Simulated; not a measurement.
**Single-point calculation of LaNiC2**

- system: LaNiC2 (Amm2, 4 atoms in the cell)
- method: DFT, PBEsol, PAW with the program's default frozen-core files, scalar-relativistic, spin-polarised

The structure derives from a Materials Project entry. It belongs to a series of runs on one base structure; here: total moment held at 0 μB, PAW files. Figures and captions count atoms from 1; the log counts them from 0 in places.

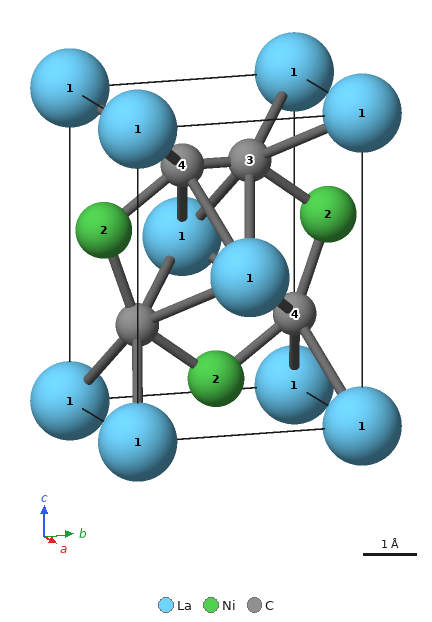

Figure 1. The structure (ball-and-stick view of the cell 2 times as large as that of the calculation, set on its symmetry axes, seen slightly off an axis; atoms are numbered from 1 in the order of the input). An atom can appear more than once, as a periodic image.

## Input file
```yaml
crystal:
  lattice:
    - [3.99680262, 0.0, 0.0]
    - [0.0, 2.26940313, 3.0597332]
    - [0.0, -2.26940313, 3.0597332]
  atoms:
    - { symbol: La, position: [0.0, 0.00053969, 0.00053969] }
    - { symbol: Ni, position: [0.5, 0.61157844, 0.61157844] }
    - { symbol: C, position: [0.5, 0.45107842, 0.15180245] }
    - { symbol: C, position: [0.5, 0.15180245, 0.45107842] }
magnetization:
  spin_polarized: true
  initial_magnetization: 0.0
  spin_locking: { lock_magnetization: hard }
kpoints:
  mp_grid: { grid: [7, 8, 8] }
scf:
  occupations: { method: fermi_dirac, width: 0.03 }
  lower_state_search: "off"
hamiltonian:
  xc: pbesol
  pseudopotentials: { kind: paw }
output:
  forces: true
  stress: true
  eigenvalues: true
```

Run as:
```bash
dft run input.yaml --threads 2 --pin off --max-ram 6144MiB --backend cpu --events-out ev --progress --plain --runs-dir out
```

## Output
```
Warning: output.stress: scf.convergence.dr2_threshold = 1e-7 eV (the SCF's general default) is looser than the 4e-10 eV advised for a printed stress (1e-10 eV for each atom of the cell: 4). What an SCF threshold leaves in a stress goes as its square root, and in the free energy as the threshold itself, and one threshold admits the most on a small cell: of the crystals measured, under no hybrid functional and no lock of the moments, on runs that ended without the residual-converged pass, on stresses that held no estimate of that error, the worst erred by over 100 MPa in a component at 1e-7 eV an atom and by under 5 at 1e-10. Set scf.convergence.dr2_threshold to 4e-10 eV or tighter. The threshold is an SCF's pass mark: one that does not reach it within its budget of iterations ends unconverged, or closes short of it on a stop that the run arms, and scf.convergence.dr2_threshold's page says what that costs each kind of run
Engine: dft, aarch64-unknown-linux-gnu
Pseudopotentials: kind: paw
Pseudopotential: La, paw, valence charge 11, recommended cutoff 420 eV (normal), La.paw
Pseudopotential: Ni, paw, valence charge 18, recommended cutoff 420 eV (normal), Ni.paw
Pseudopotential: C, paw, valence charge 4, recommended cutoff 420 eV (normal), C.paw
Functional definition: PBEsol
  exchange = pbesol_x
  correlation = pbesol_c
Crystal: 4 atoms, lattice volume = 55.506 Å³
Basis set: ecut = 420 eV, 1109 PW (Γ), exchange–correlation on 54×54×54 points (8 copies of the dense FFT grid, shifted against one another)
Bands: 23, of which v1, the nominal top of the filled ones, is band 19 counted from 1 (18 counted from 0)
Symmetry: 4 space group operations
Space group: Amm2 (ITA 38), of the structure as read, at distance tolerance 3.8e-5 Å
k-points: 84 of 448 (time reversal used)
Non-local potential: La, projectors of the file, l = 0: 3, l = 1: 2, l = 2: 2, l = 3: 3
Non-local potential: Ni, projectors of the file, l = 0: 3, l = 1: 2, l = 2: 3, l = 3: 1
Non-local potential: C, projectors of the file, l = 0: 2, l = 1: 2, l = 2: 1
PAW form: soft (Blöchl's): semilocal exchange-correlation on the pseudo side does not see the compensation charge
PAW frozen core: La, regenerated for the run's functional, and the local potential with it (the file was generated under x = pbe(κ = 0.804, μ = 0.2195149727645171), c = pbe(β = 0.06672455060314922))
PAW frozen core: Ni, regenerated for the run's functional, and the local potential with it (the file was generated under x = pbe(κ = 0.804, μ = 0.2195149727645171), c = pbe(β = 0.06672455060314922))
PAW frozen core: C, regenerated for the run's functional, and the local potential with it (the file was generated under x = pbe(κ = 0.804, μ = 0.2195149727645171), c = pbe(β = 0.06672455060314922))
PAW one-centre angular grid: La, 590 points (default); XC on 64 Gauss nodes
PAW one-centre angular grid: Ni, 590 points (default); XC on 64 Gauss nodes
PAW one-centre angular grid: C, 110 points (default); XC on 64 Gauss nodes
Initial density: superposition of atomic densities (chi_scale 0.1, normalization cell, long waves kept (reshape's long-wave potential 0.00 eV rms))
Initial wavefunctions: pseudopotential atomic-orbital guess
Functional: x = pbesol(κ = 0.804, μ = 0.12345679012345678), c = pbesol(β = 0.046)
SCF iter   1: F=—  HF=-12461.303312 eV  |F-HF|=—  |Δ(HF+E_count)|=         —  Δρ=5.62e-2 (↑5.62e-2 ↓5.62e-2)  dr2=4.75e0  dr2_m=0.00e0  M=0.000 μB ∫|m|=0.000 μB  β_m=0.30  ethr=3.10e-3  ⟨swp⟩=4.9  Hψ=7364  notcnv=0
preconditioner: auto → Kerker (q_TF=auto, 2.550 Å⁻¹)  [metal: Δε(μ)=0.027 eV  Ē_g=8.932 eV  σ=0.030 eV  W_gap=0.21  n_scr=16 (ndim 8)  ℏωp=25.9 eV  f_vac=0.000  D(μ)=2.28/eV (n_scr^D=20)]
spin=Collinear: Kerker preconditioning applied to the charge; magnetization (m = ρ↑ − ρ↓) channel mixes plain (no charge-response kernel on spin).
SCF iter   2: F=—  HF=-12461.157390 eV  |F-HF|=—  |Δ(HF+E_count)|=   1.46e-1  Δρ=4.58e-2 (↑4.58e-2 ↓4.58e-2)  dr2=3.34e0  dr2_m=0.00e0  M=0.000 μB ∫|m|=0.000 μB  β_m=0.24  ethr=3.10e-3  ⟨swp⟩=3.0  Hψ=4673  notcnv=0  defer=5
SCF iter   3: F=—  HF=-12460.866478 eV  |F-HF|=—  |Δ(HF+E_count)|=   2.91e-1  Δρ=1.77e-2 (↑1.77e-2 ↓1.77e-2)  dr2=4.73e-1  dr2_m=0.00e0  M=0.000 μB ∫|m|=0.000 μB  β_m=0.24  ethr=3.10e-3  ⟨swp⟩=2.0  Hψ=3443  notcnv=0  defer=5
SCF iter   4: F=—  HF=-12460.822387 eV  |F-HF|=—  |Δ(HF+E_count)|=   4.41e-2  Δρ=1.11e-2 (↑1.11e-2 ↓1.11e-2)  dr2=2.18e-1  dr2_m=0.00e0  M=0.000 μB ∫|m|=0.000 μB  β_m=0.50  ethr=1.28e-3  ⟨swp⟩=2.0  Hψ=2145  notcnv=0  defer=5
SCF iter   5: F=—  HF=-12460.776943 eV  |F-HF|=—  |Δ(HF+E_count)|=   4.54e-2  Δρ=2.82e-3 (↑2.82e-3 ↓2.82e-3)  dr2=1.60e-2  dr2_m=0.00e0  M=0.000 μB ∫|m|=0.000 μB  β_m=0.75  ethr=5.90e-4  ⟨swp⟩=2.5  Hψ=3271  notcnv=0  defer=5
SCF iter   6: F=—  HF=-12460.775934 eV  |F-HF|=—  |Δ(HF+E_count)|=   1.01e-3  Δρ=9.90e-4 (↑9.90e-4 ↓9.90e-4)  dr2=2.21e-3  dr2_m=0.00e0  M=0.000 μB ∫|m|=0.000 μB  β_m=0.87  ethr=4.33e-5  ⟨swp⟩=3.5  Hψ=3492  notcnv=0  defer=5
SCF iter   7: F=—  HF=-12460.775723 eV  |F-HF|=—  |Δ(HF+E_count)|=   2.10e-4  Δρ=2.72e-4 (↑2.72e-4 ↓2.72e-4)  dr2=1.60e-4  dr2_m=0.00e0  M=0.000 μB ∫|m|=0.000 μB  β_m=0.94  ethr=5.98e-6  ⟨swp⟩=2.2  Hψ=3073  notcnv=0  defer=5
SCF iter   8: F=—  HF=-12460.775725 eV  |F-HF|=—  |Δ(HF+E_count)|=   1.69e-6  Δρ=2.07e-4 (↑2.07e-4 ↓2.07e-4)  dr2=8.36e-5  dr2_m=0.00e0  M=0.000 μB ∫|m|=0.000 μB  β_m=0.97  ethr=4.33e-7  ⟨swp⟩=2.0  Hψ=2809  notcnv=0  defer=5
SCF iter   9: F=—  HF=-12460.775720 eV  |F-HF|=—  |Δ(HF+E_count)|=   4.69e-6  Δρ=1.92e-5 (↑1.92e-5 ↓1.92e-5)  dr2=9.09e-7  dr2_m=0.00e0  M=0.000 μB ∫|m|=0.000 μB  β_m=0.98  ethr=2.26e-7  ⟨swp⟩=2.1  Hψ=2294  notcnv=0  defer=5
SCF iter  10: F=—  HF=-12460.775721 eV  |F-HF|=—  |Δ(HF+E_count)|=   4.61e-7  Δρ=3.96e-5 (↑3.96e-5 ↓3.96e-5)  dr2=2.58e-6  dr2_m=0.00e0  M=0.000 μB ∫|m|=0.000 μB  β_m=0.98  ethr=2.46e-9  ⟨swp⟩=2.1  Hψ=3281  notcnv=0  defer=5
SCF iter  11: F=—  HF=-12460.775721 eV  |F-HF|=—  |Δ(HF+E_count)|=   7.99e-8  Δρ=2.95e-5 (↑2.95e-5 ↓2.95e-5)  dr2=1.38e-6  dr2_m=0.00e0  M=0.000 μB ∫|m|=0.000 μB  β_m=0.75  ethr=2.46e-9  ⟨swp⟩=2.0  Hψ=3401  notcnv=0  defer=5
SCF iter  12: F=—  HF=-12460.775721 eV  |F-HF|=—  |Δ(HF+E_count)|=   1.06e-7  Δρ=1.43e-5 (↑1.43e-5 ↓1.43e-5)  dr2=3.38e-7  dr2_m=0.00e0  M=0.000 μB ∫|m|=0.000 μB  β_m=0.87  ethr=2.46e-9  ⟨swp⟩=1.0  Hψ=1930  notcnv=0  defer=5
SCF iter  13: F=-12460.775721 eV  HF=-12460.775721 eV  |F-HF|=2.77e-8  |Δ(HF+E_count)|=   2.63e-8  Δρ=4.08e-6 (↑4.08e-6 ↓4.08e-6)  dr2=2.84e-8  dr2_m=0.00e0  M=0.000 μB ∫|m|=0.000 μB  ethr=2.70e-10  ⟨swp⟩=4.4  Hψ=6997  notcnv=0
SCF 1 converged in 13 iterations: F = -12460.775721 eV  dr2 = 2.84e-8
  greatest PAW one-centre occupation: 1.001 electrons in one spin orbital (limit 2), on the Ni atom at site 1 (counted from 0), in its partial waves of l = 1
```

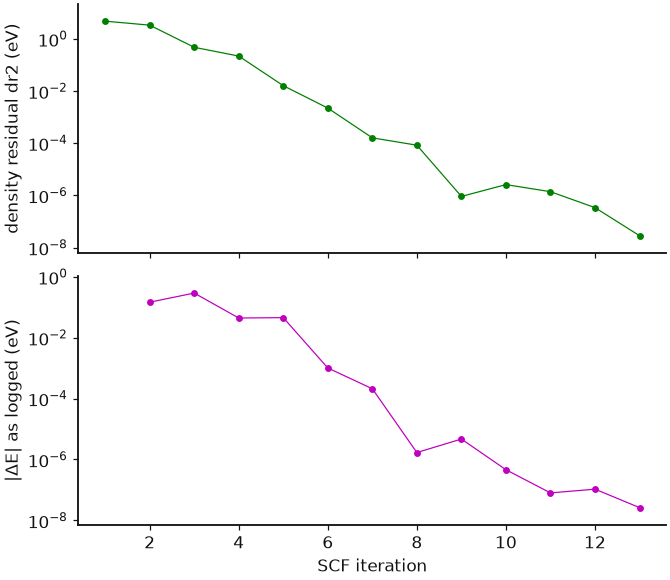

Figure 2. Convergence of the self-consistent field: density residual dr2 and size of the energy change against the SCF iteration. The residual comes down, with one marked jump up, by a factor of about 3, at step 10.

```
SCF converged after 13 iterations
Stability checked in part: among states of this total moment the steps that led to this state did not find it unstable. No probe was made; neither looks for a lower state of another moment (fixed_total_moment; see scf.lower_state_search)
Magnetization: 0.0000 μB (18.5000 up, 18.5000 down)
Absolute magnetization: 0.0000 μB (∫|ρ↑−ρ↓|)
Spin contamination: 0.0000 ħ² per cell (⟨S²⟩ above its minimum at these occupations)
Per-site moments (μB) at R_I (Å): [(0.0, 1.1554026693572625), (0.0, 0.8123968862961206), (0.0, 0.5603217040177236), (0.0, 0.5603217040177236)]
Free energy (F): -12460.775721 eV
Harris-Foulkes:  -12460.775721 eV  (|F-HF|=2.77e-8)
Internal energy: -12460.769931 eV  (E = F + TS)
E sigma→0 (E₀):  -12460.772826 eV
Entropy (-TS):   -0.005790 eV (-1.447 meV/atom)
Fermi energy:    13.631340 (↑ 13.631340, ↓ 13.631340) eV
--- Per-component energies (eV) ---
  E_band       = -349.947572
  E_kinetic    = 651.836233
  E_local      = -5274.803051  (includes V_loc(G=0)·N_el)
  E_nonlocal   = 785.709203
  E_hartree    = 2230.907284
  E_xc         = -318.950902
  E_vxc        = -376.186083  (∫ρ·V_xc dr)
  E_paw        = -7112.153882  (= ΣΔE_a)
  E_vpaw       = -598.303851  (= ΣTr[D̂ρ^β])
  E_aug_tail   = 0.000466  (compensation charges beyond the density's cutoff)
  E_ewald      = -3423.724282
  E_core_change = 0.408999  (= ΣΔE_core)
  E_smearing   = -0.005790  (= −TS)
  E_closure    = -0.000000  (closes the sum)
  Σ components = -12460.775721   (vs F -12460.775721, Δ=0.00e0)
--- Forces (eV/Å), atoms counted from 1 ---
  atom   1  La     0.00000000     0.00000000    -0.00068586
  atom   2  Ni     0.00000000     0.00000000     0.04394451
  atom   3  C     -0.00000000     0.26168248    -0.02164165
  atom   4  C      0.00000000    -0.26168248    -0.02164165
  max |Σ_I F_I| component: 2.46e-5 eV/Å
--- Stress (GPa, compression-positive) ---
       -3.724831       0.000000       0.000000
        0.000000      -2.647563       0.000000
        0.000000       0.000000      -4.740741
  P = ⅓ Tr σ = -3.7044 GPa (-37.044 kbar)
--- Band table (eV; the first three rows and the last of 168) ---
  k-point 0 ↑: bands = ["-89.9079", "-50.5697", "-50.5624", "-50.2206", "-18.7852", "-2.5408", "-2.4169", "-2.3076", "-1.5112", "5.8033", "7.4197", "8.6635", "9.7905", "10.3828", "11.0475", "11.3856", "11.9363", "12.6420", "13.9314", "14.1323", "14.5474", "15.6474", "16.0391"]
  k-point 1 ↑: bands = ["-89.9079", "-50.5697", "-50.5624", "-50.2206", "-18.7747", "-2.6823", "-2.5204", "-2.2878", "-1.3203", "5.6651", "7.4806", "8.8558", "9.5976", "10.5058", "11.0781", "11.3865", "11.6472", "12.4632", "13.9347", "14.4332", "14.5832", "15.6944", "16.0463"]
  k-point 2 ↑: bands = ["-89.9079", "-50.5698", "-50.5625", "-50.2206", "-18.7492", "-3.1184", "-2.4702", "-2.2752", "-1.0161", "5.3644", "7.6845", "9.1746", "9.1771", "10.7762", "11.0126", "11.1338", "11.4199", "12.2999", "13.8850", "14.5712", "14.9646", "15.8244", "16.0184"]
  k-point 83 ↓: bands = ["-89.9079", "-50.5700", "-50.5629", "-50.2207", "-18.6202", "-3.0817", "-2.9291", "-2.6588", "-1.2489", "5.7885", "6.6066", "8.7089", "9.3303", "10.2327", "11.0156", "11.5642", "11.5654", "12.1420", "13.4217", "15.3506", "15.8519", "15.9046", "15.9317"]
```

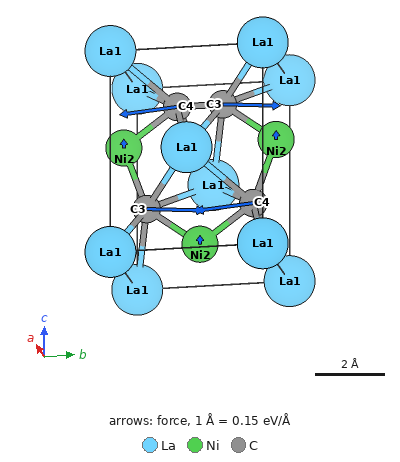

Figure 3. Forces on the atoms as blue arrows (ball-and-stick view of the cell 2 times as large as that of the calculation, set on its symmetry axes, seen at an oblique angle; atoms are numbered from 1 in the order of the input). The largest act on C3, C4 (0.26 eV/Å). The geometry is not a stationary point of this energy.

## Summary

- outcome: converged
- space group (tolerance 0.01 Å): Amm2 (38)
- electrons treated: 37
- free energy: −12460.7757 eV
- Fermi energy: 13.631 eV
- net moment of the cell: 0.00 μB
- integrated absolute moment: 0.00 μB
- pressure: −3.70 GPa
- largest force (length of the vector): 0.263 eV/Å
- hardware: 2 threads of Arm Neoverse V2, 24 GiB of memory available, shared host
- wall time: 8.6 s (CPU time 17 s)
- peak memory: 0.47 GiB

## Remarks

The program warns: the SCF threshold is looser than advised for the printed stress.
